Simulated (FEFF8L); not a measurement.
# FeAs₂: extended fine structure at the As K edge

Lollingite (FeAs₂), orthorhombic, space group Pnnm (No. 58); a = 5.301 Å, b = 5.986 Å and c = 2.882 Å. The EXAFS of the As atoms was computed with FEFF from the structure: scattering paths within 5.5 Å, amplitude factor 1. Left: the oscillations, weighted by k². Right: the size of their Fourier transform over k from 3 to 14.5 1/Å. Ticks at the foot mark the neighbours' distances.

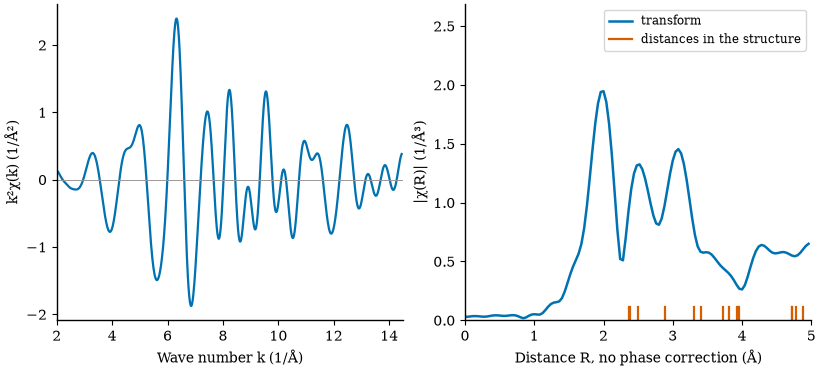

The nearest neighbours are three Fe at 2.36 to 2.39 Å, one As at 2.49 Å, two As at 2.88 Å and four As at 3.30 Å. The transform's peaks needn't stand at these distances: no phase correction is made, shells interfere, scattering over several neighbours adds peaks of its own, and a heavy neighbour alone can give two peaks. The damping is that of 150 K in a Debye model with an assumed Debye temperature of 350 K. One Debye temperature serves for all pairs, so stiff bonds are damped too much and soft ones too little.

Measured cost: 4.2 s on 1 thread of Arm Neoverse V2, shared host (FEFF8L, EXAFS paths, FeAs2, core hole full).
